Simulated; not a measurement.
# HO (doublet): correlated methods under varied settings

What do other methods and options give for HO (doublet) at this geometry, and how long do they take?

Program: an electronic-structure code, Gaussian basis. Level of theory: the settings change from run to run. These are calculated values, not measurements.

12 further runs of the same task are left out: 4 that didn't finish, 8 set aside as unsound or not needed. Runs told in other sessions of the task aren't counted.

**1. The geometry**

The geometry is a PBE0/def2-TZVP stationary point (not a proven minimum).

2 atoms, charge 0, spin multiplicity 2.

Atoms are counted from 1 here; the program's logs count them from 0.

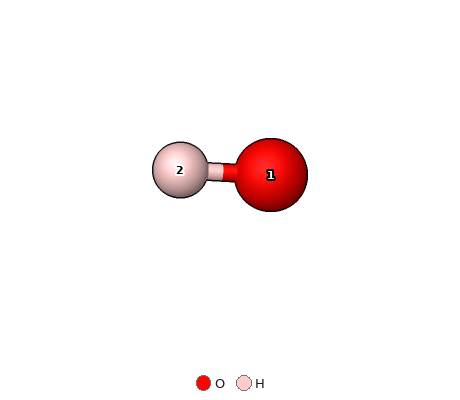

The structure; oxygen red, hydrogen pink; atoms are numbered from 1 in the order of the file.

**2. MP2 on UHF/cc-pVDZ**

in.yaml reads:

```yaml
crystal:
  periodic: [false, false, false]
  atoms:
    - {symbol: O, position_ang: [0.000000, 0.000000, 0.000000]}
    - {symbol: H, position_ang: [0.000000, 0.000000, 0.973108]}
basis:
  gaussian: {orbitals: cc-pVDZ}
magnetization: {spin_polarized: true, initial_magnetization: 1}
hamiltonian: {pseudopotentials: {relativity: scalar}}
correlation: {method: mp2, electrons: valence}
```

The run is started by

```sh
$ dft run in.yaml --threads 1 --pin off --events-out ev --progress --plain --max-ram 2393MiB
```

Standard output:

```text
Functional definition: HF
  name "HF"
  cite "Fock, Z. Phys. 61, 126 (1930) doi:10.1007/BF01340294"
  parent pbe
  exchange = exact_x
  correlation = 0
175 factors; integrals over basis functions are off by at most 1.1e-3 eV
mean field evaluation 1: about -2052.4544 eV, gradient 1.1e1 eV
mean field evaluation 2: about -2052.4546 eV, gradient 1.1e1 eV
mean field evaluation 4: about -2052.8946 eV, gradient 9.6e-1 eV
mean field evaluation 8: about -2052.8994 eV, gradient 3.0e-4 eV
mean field evaluation 16: about -2052.8994 eV, gradient 2.1e-5 eV
mean field -2052.89935963 eV, -75.4426599612 hartree, gradient 8.1e-7 eV, S^2 0.754645; 2 other end points of the search recorded, 0 dependent functions left out
1 core orbitals not correlated: weight in the atoms' cores, before any rotation towards them, 1.000 or more for the frozen orbitals, at most 0.000 for the correlated occupied ones
reference -2052.89935963 eV, -75.4426599612 hartree; 4, 3 occupied and 14, 15 virtual orbitals, 175 factors
second order -4.05738631 eV of doubles, -0.00000000 eV of singles
Total energy: -2056.95674593 eV, -75.5917661577 hartree
Relativity: scalar
```

Wall time 0.12 s (1 thread of AMD EPYC 7B13, shared host).

From the report: ⟨S²⟩ of the determinant 0.755 (pure doublet: 0.75).

**3. BCCD on UHF/cc-pVDZ**

in.yaml, as its differences from that of step 2:

```diff
@@ -8,3 +8,2 @@
 magnetization: {spin_polarized: true, initial_magnetization: 1}
-hamiltonian: {pseudopotentials: {relativity: scalar}}
-correlation: {method: mp2, electrons: valence}
+correlation: {method: bccd, electrons: outside_noble_gas, diis_vectors: 12}
```

Launched as before.

Standard output, cut to the lines that bear on the results:

```text
Functional definition: HF
  name "HF"
  cite "Fock, Z. Phys. 61, 126 (1930) doi:10.1007/BF01340294"
  parent pbe
[...]
175 factors; integrals over basis functions are off by at most 1.1e-3 eV
[...]
mean field -2051.56859244 eV, -75.3937551690 hartree, gradient 8.0e-7 eV, S^2 0.754643; 2 other end points of the search recorded, 0 dependent functions left out
1 core orbitals not correlated: weight in the atoms' cores, before any rotation towards them, 1.000 or more for the frozen orbitals, at most 0.000 for the correlated occupied ones
reference -2051.56859244 eV, -75.3937551690 hartree; 4, 3 occupied and 14, 15 virtual orbitals, 175 factors
second order -4.05691556 eV of doubles, -0.00000000 eV of singles
cycle   1  -4.35636085 eV  change   -3.0e-1 eV  update   2.9e-2
[...]
cycle   9  -4.45585511 eV  change    1.2e-6 eV  update   4.3e-6
Total energy: -2056.02444754 eV, -75.5575048238 hartree
```

Wall time 0.36 s (1 thread of AMD EPYC 7B13, shared host).

From the report: ⟨S²⟩ of the determinant 0.755 (pure doublet: 0.75); correlation -4.4559 eV; largest double amplitude 0.05.

**4. CISD/def2-SVPD**

in.yaml reads:

```yaml
crystal:
  periodic: [false, false, false]
  atoms:
    - {symbol: O, position_ang: [0.000000, 0.000000, 0.000000]}
    - {symbol: H, position_ang: [0.000000, 0.000000, 0.973108]}
basis:
  gaussian: {orbitals: def2-SVPD}
magnetization: {spin_polarized: false, initial_magnetization: 1}
correlation: {active_space: {ras: {orbitals: [3, 1, 26], electrons: 7, max_holes: 2, max_particles: 2}, fixed_orbitals: true}}
```

Same command.

Standard output:

```text
Functional definition: HF
  name "HF"
  cite "Fock, Z. Phys. 61, 126 (1930) doi:10.1007/BF01340294"
  parent pbe
  exchange = exact_x
  correlation = 0
300 factors; integrals over basis functions are off by at most 1.3e-3 eV
mean field evaluation 1: about -2049.4186 eV, gradient 1.3e1 eV
mean field evaluation 2: about -2049.4192 eV, gradient 1.3e1 eV
mean field evaluation 4: about -2049.8124 eV, gradient 1.4e0 eV
mean field evaluation 8: about -2049.8171 eV, gradient 7.5e-4 eV
mean field evaluation 16: about -2049.8171 eV, gradient 7.7e-7 eV
mean field -2049.81709750 eV, -75.3293889172 hartree, gradient 3.2e-6 eV, S^2 0.750000; 2 other end points of the search recorded, 0 dependent functions left out
reference -2049.81709750 eV, -75.3293889172 hartree; 5, 4 occupied and 26, 27 virtual orbitals, 300 factors
state -2054.50629774 eV, -75.5017138474 hartree
Total energy: -2054.50629774 eV, -75.5017138474 hartree
```

Run time: 0.6 s. Hardware: 1 thread of AMD EPYC 7B13, shared host.

From the report: 4,508 determinants.

**5. BCCD(T)/STO-3G**

in.yaml reads:

```yaml
crystal:
  periodic: [false, false, false]
  atoms:
    - {symbol: O, position_ang: [0.000000, 0.000000, 0.000000]}
    - {symbol: H, position_ang: [0.000000, 0.000000, 0.973108]}
basis:
  gaussian: {orbitals: STO-3G}
magnetization: {spin_polarized: true, initial_magnetization: 1}
hamiltonian: {xc: {name: PBE0}}
correlation: {method: bccd_t, electrons: outside_noble_gas}
```

Launched as before.

Standard output, cut to the lines that bear on the results:

```text
Functional definition: PBE0
  name "PBE0"
  cite "Adamo & Barone, J. Chem. Phys. 110, 6158 (1999) doi:10.1063/1.478522"
  cite "Perdew, Burke & Ernzerhof, Phys. Rev. Lett. 77, 3865 (1996) doi:10.1103/PhysRevLett.77.3865"
  parent pbe
[...]
76 factors; integrals over basis functions are off by at most 1.0e-5 eV
[...]
mean field -2029.83615102 eV, -74.5951026777 hartree, gradient 9.1e-8 eV, S^2 0.751105; 0 other end points of the search recorded, 0 dependent functions left out
1 core orbitals not correlated: weight in the atoms' cores, before any rotation towards them, 1.000 or more for the frozen orbitals, at most 0.000 for the correlated occupied ones
reference -2023.50481355 eV, -74.3624303173 hartree; 4, 3 occupied and 1, 2 virtual orbitals, 76 factors
second order -0.43972338 eV of doubles, -0.00911018 eV of singles
cycle   1  -0.59575037 eV  change   -1.5e-1 eV  update   2.8e-2
[...]
cycle   8  -0.68559702 eV  change   -6.0e-6 eV  update   5.4e-6
perturbative correction -0.00000796 eV, -0.0000002924 hartree
Total energy: -2024.19041854 eV, -74.3876258357 hartree
```

Run time: 0.21 s. Hardware: 1 thread of AMD EPYC 7B13, shared host.

From the report: ⟨S²⟩ of the determinant 0.751 (pure doublet: 0.75); correlation -0.6856 eV; largest double amplitude 0.10.

**6. NEVPT2(3,5)/def2-TZVP**

in.yaml reads:

```yaml
crystal:
  periodic: [false, false, false]
  atoms:
    - {symbol: O, position_ang: [0.000000, 0.000000, 0.000000]}
    - {symbol: H, position_ang: [0.000000, 0.000000, 0.973108]}
basis:
  gaussian: {orbitals: def2-TZVP}
magnetization: {spin_polarized: false, initial_magnetization: 1}
correlation: {method: sc_nevpt2, electrons: valence, active_space: {window: {electrons: 3, orbitals: 5}, states: [{multiplicity: 2, weights: [1, 0.5, 1]}], root: 2}}
accuracy: high
scf: {lower_state_search: off}
output: {forces: true}
```

The command is unchanged.

Standard output, cut to the lines that bear on the results:

```text
Functional definition: HF
  name "HF"
  cite "Fock, Z. Phys. 61, 126 (1930) doi:10.1007/BF01340294"
  parent pbe
[...]
474 factors; integrals over basis functions are off by at most 3.9e-9 eV
[...]
mean field -2052.20853465 eV, -75.4172726116 hartree, gradient 9.9e-9 eV, S^2 0.750000; 0 other end points of the search recorded, 0 dependent functions left out
reference -2052.20853465 eV, -75.4172726116 hartree; 5, 4 occupied and 32, 33 virtual orbitals, 474 factors
state -2052.61319611 eV, -75.4321436459 hartree
state -2052.58534423 eV, -75.4311201083 hartree
state -2044.54247662 eV, -75.1355501752 hartree
state -2052.61319611 eV, -75.4321436459 hartree; corrected -2057.73337273 eV, -75.6203066659 hartree
state -2052.58534423 eV, -75.4311201083 hartree; corrected -2057.72770033 eV, -75.6200982094 hartree
state -2044.54247662 eV, -75.1355501752 hartree; corrected -2049.26515406 eV, -75.3091053700 hartree
[...]
Total energy: -2049.26515406 eV, -75.3091053700 hartree
Atom 0 at     0.000000     0.000000     0.000000 Å, force    -0.000000    -0.000000    -8.221631 eV/Å
Atom 1 at     0.000000     0.000000     0.973108 Å, force     0.000000     0.000000     8.221631 eV/Å
Dipole moment:    -0.000000    -0.000000    -0.678974 e Å
Checks for a lower state left out: stability, starts, cluster_reference, orbital_swaps, neighbouring_geometries, increment
```

It took 0.88 s on 1 thread of AMD EPYC 7B13, shared host.

From the report: 14 determinants; active occupations (of the averaged states) 1.39, 1.19, 0.40, 0.01, 0.01.

**7. BCCD on ROHF/6-31G***

in.yaml reads:

```yaml
crystal:
  periodic: [false, false, false]
  atoms:
    - {symbol: O, position_ang: [0.000000, 0.000000, 0.000000]}
    - {symbol: H, position_ang: [0.000000, 0.000000, 0.973108]}
basis:
  gaussian: {orbitals: "6-31G*"}
magnetization: {spin_polarized: false, initial_magnetization: 1}
correlation: {method: bccd, electrons: outside_noble_gas, diis_vectors: 1}
output: {forces: true}
```

Same command.

Standard output, cut to the lines that bear on the results:

```text
Functional definition: HF
  name "HF"
  cite "Fock, Z. Phys. 61, 126 (1930) doi:10.1007/BF01340294"
  parent pbe
[...]
157 factors; integrals over basis functions are off by at most 7.2e-4 eV
[...]
mean field -2051.14351410 eV, -75.3781338282 hartree, gradient 1.7e-6 eV, S^2 0.750000; 2 other end points of the search recorded, 0 dependent functions left out
1 core orbitals not correlated: weight in the atoms' cores, before any rotation towards them, 1.000 or more for the frozen orbitals, at most 0.000 for the correlated occupied ones
reference -2051.14351410 eV, -75.3781338282 hartree; 4, 3 occupied and 12, 13 virtual orbitals, 157 factors
second order -3.81535839 eV of doubles, -0.07312250 eV of singles
cycle   1  -4.18502040 eV  change   -3.0e-1 eV  update   3.1e-2
[...]
cycle  14  -4.28482020 eV  change   -9.8e-7 eV  update   1.2e-6
[...]
Total energy: -2055.42833430 eV, -75.5355980663 hartree
Atom 0 at     0.000000     0.000000     0.000000 Å, force    -0.000000     0.000000    -0.501646 eV/Å
Atom 1 at     0.000000     0.000000     0.973108 Å, force    -0.000000    -0.000000     0.501646 eV/Å
Dipole moment:    -0.000000    -0.000000     0.381199 e Å
```

Run time: 0.36 s. Hardware: 1 thread of AMD EPYC 7B13, shared host.

From the report: correlation -4.2848 eV; largest double amplitude 0.05.

**8. MRCISD+Q(5,6)/def2-SVPD**

in.yaml reads:

```yaml
crystal:
  periodic: [false, false, false]
  atoms:
    - {symbol: O, position_ang: [0.000000, 0.000000, 0.000000]}
    - {symbol: H, position_ang: [0.000000, 0.000000, 0.973108]}
basis:
  gaussian: {orbitals: def2-SVPD}
magnetization: {spin_polarized: false, initial_magnetization: 1}
hamiltonian: {pseudopotentials: {relativity: none}}
correlation: {method: fic_mrcisd_q, electrons: all, active_space: {window: {electrons: 5, orbitals: 6}}}
```

Same command.

Standard output, cut to the lines that bear on the results:

```text
Functional definition: HF
  name "HF"
  cite "Fock, Z. Phys. 61, 126 (1930) doi:10.1007/BF01340294"
  parent pbe
[...]
300 factors; integrals over basis functions are off by at most 1.3e-3 eV
[...]
mean field -2049.81709750 eV, -75.3293889172 hartree, gradient 3.2e-6 eV, S^2 0.750000; 2 other end points of the search recorded, 0 dependent functions left out
reference -2049.81709750 eV, -75.3293889172 hartree; 5, 4 occupied and 26, 27 virtual orbitals, 300 factors
state -2051.59452715 eV, -75.3947082521 hartree
contracted CI cycle   1: correlation 0.00000000 eV, 0.0000000000 hartree, residual 2.08e1 eV
contracted CI cycle   2: correlation -3.01888739 eV, -0.1109420653 hartree, residual 3.39e0 eV
contracted CI cycle   3: correlation -3.11814809 eV, -0.1145898286 hartree, residual 8.27e-1 eV
contracted CI cycle   4: correlation -3.12549865 eV, -0.1148599568 hartree, residual 2.73e-1 eV
contracted CI cycle   5: correlation -3.12631570 eV, -0.1148899829 hartree, residual 8.49e-2 eV
contracted CI cycle   6: correlation -3.12638911 eV, -0.1148926806 hartree, residual 2.38e-2 eV
contracted CI cycle   7: correlation -3.12639466 eV, -0.1148928846 hartree, residual 7.08e-3 eV
contracted CI cycle   8: correlation -3.12639518 eV, -0.1148929039 hartree, residual 2.35e-3 eV
contracted CI cycle   9: correlation -3.12639524 eV, -0.1148929061 hartree, residual 8.25e-4 eV
state -2051.59452715 eV, -75.3947082521 hartree; corrected -2054.81454142 eV, -75.5130415937 hartree
Total energy: -2054.81454142 eV, -75.5130415937 hartree
```

It took 1.2 s on 1 thread of AMD EPYC 7B13, shared host.

From the report: 76 determinants; active occupations 1.98, 1.97, 0.99, 0.03, 0.02, 0.01.

**9. CCSDT on ROHF/aug-cc-pVDZ**

in.yaml reads:

```yaml
crystal:
  periodic: [false, false, false]
  atoms:
    - {symbol: O, position_ang: [0.000000, 0.000000, 0.000000]}
    - {symbol: H, position_ang: [0.000000, 0.000000, 0.973108]}
basis:
  gaussian: {orbitals: aug-cc-pVDZ}
magnetization: {spin_polarized: false, initial_magnetization: 1}
correlation: {method: ccsdt, electrons: valence, diis_vectors: 4}
```

The command is unchanged.

Standard output, cut to the lines that bear on the results:

```text
Functional definition: HF
  name "HF"
  cite "Fock, Z. Phys. 61, 126 (1930) doi:10.1007/BF01340294"
  parent pbe
[...]
485 factors; integrals over basis functions are off by at most 1.3e-7 eV
[...]
mean field -2051.71731713 eV, -75.3992207005 hartree, gradient 9.1e-7 eV, S^2 0.750000; 2 other end points of the search recorded, 0 dependent functions left out
1 core orbitals not correlated: weight in the atoms' cores, before any rotation towards them, 1.000 or more for the frozen orbitals, at most 0.000 for the correlated occupied ones
reference -2051.71731713 eV, -75.3992207005 hartree; 4, 3 occupied and 27, 28 virtual orbitals, 485 factors
second order -4.44996312 eV of doubles, -0.07980181 eV of singles
cycle   1  -4.80537100 eV  change   -2.7e-1 eV  update   4.9e-2
[...]
cycle  18  -5.03849787 eV  change   -9.1e-8 eV  update   3.6e-7
Total energy: -2056.75581499 eV, -75.5843820819 hartree
```

It took 2.1 s on 1 thread of AMD EPYC 7B13, shared host.

From the report: correlation -5.0385 eV; T1 0.016; largest double amplitude 0.04.

**10. MRCISD+Q(5,4)/def2-mTZVP**

in.yaml reads:

```yaml
crystal:
  periodic: [false, false, false]
  atoms:
    - {symbol: O, position_ang: [0.000000, 0.000000, 0.000000]}
    - {symbol: H, position_ang: [0.000000, 0.000000, 0.973108]}
basis:
  gaussian: {orbitals: def2-mTZVP}
magnetization: {spin_polarized: false, initial_magnetization: 1}
correlation: {method: fic_mrcisd_q, electrons: outside_noble_gas, active_space: {window: {electrons: 5, orbitals: 4}}}
```

Same command.

Standard output, cut to the lines that bear on the results:

```text
Functional definition: HF
  name "HF"
  cite "Fock, Z. Phys. 61, 126 (1930) doi:10.1007/BF01340294"
  parent pbe
[...]
247 factors; integrals over basis functions are off by at most 1.2e-3 eV
[...]
mean field -2052.08999282 eV, -75.4129162794 hartree, gradient 1.9e-6 eV, S^2 0.750000; 2 other end points of the search recorded, 0 dependent functions left out
reference -2052.08999282 eV, -75.4129162794 hartree; 5, 4 occupied and 22, 23 virtual orbitals, 247 factors
state -2052.77028847 eV, -75.4379166836 hartree
contracted CI cycle   1: correlation 0.00000000 eV, 0.0000000000 hartree, residual 2.27e1 eV
contracted CI cycle   2: correlation -3.92982250 eV, -0.1444183133 hartree, residual 3.71e0 eV
contracted CI cycle   3: correlation -4.04989348 eV, -0.1488308404 hartree, residual 8.86e-1 eV
contracted CI cycle   4: correlation -4.05812646 eV, -0.1491333968 hartree, residual 2.14e-1 eV
contracted CI cycle   5: correlation -4.05861612 eV, -0.1491513914 hartree, residual 5.91e-2 eV
contracted CI cycle   6: correlation -4.05866060 eV, -0.1491530260 hartree, residual 2.03e-2 eV
contracted CI cycle   7: correlation -4.05866570 eV, -0.1491532133 hartree, residual 5.74e-3 eV
contracted CI cycle   8: correlation -4.05866607 eV, -0.1491532272 hartree, residual 1.42e-3 eV
contracted CI cycle   9: correlation -4.05866610 eV, -0.1491532280 hartree, residual 3.20e-4 eV
state -2052.77028847 eV, -75.4379166836 hartree; corrected -2056.99367754 eV, -75.5931233693 hartree
Total energy: -2056.99367754 eV, -75.5931233693 hartree
```

Run time: 0.6 s. Hardware: 1 thread of AMD EPYC 7B13, shared host.

From the report: 12 determinants; active occupations 2.00, 1.98, 1.00, 0.02.

**11. All runs side by side**

Where basis and cores are those of an earlier FCI/cc-pVDZ run (-2056.0855 eV), and the records show the same count of frozen orbitals and kind of state, the miss against it is given; a blank cell means that this couldn't be shown.

```csv
level,correlated,functions,energy (eV),from FCI (meV),time
MP2 on UHF/cc-pVDZ (relativity set),valence,19,-2056.9567,,0.12 s
BCCD on UHF/cc-pVDZ,outside noble gas,19,-2056.0244,61.0,0.36 s
CISD/def2-SVPD,outside noble gas,31,-2054.5063,,0.6 s
BCCD(T)/STO-3G (on PBE0 orbitals),outside noble gas,6,-2024.1904,,0.21 s
"NEVPT2(3,5)/def2-TZVP (excited root 2 of an average)",valence,37,-2049.2652,,0.88 s
BCCD on ROHF/6-31G*,outside noble gas,17,-2055.4283,,0.36 s
"MRCISD+Q(5,6)/def2-SVPD",all,31,-2054.8145,,1.2 s
CCSDT on ROHF/aug-cc-pVDZ,valence,32,-2056.7558,,2.1 s
"MRCISD+Q(5,4)/def2-mTZVP",outside noble gas,27,-2056.9937,,0.6 s
```

**12. Outcome**

| quantity | value |
| --- | --- |
| runs | 9 |
| quickest | MP2 on UHF/cc-pVDZ (relativity set), 0.12 s |
| slowest | CCSDT on ROHF/aug-cc-pVDZ, 2.1 s |

In words: Total energies in different bases, with other cores or another treatment of relativity can't be set against each other. CCSDT on ROHF/aug-cc-pVDZ took 18 times as long as MP2 on UHF/cc-pVDZ (relativity set); the jobs differ in more than the method.
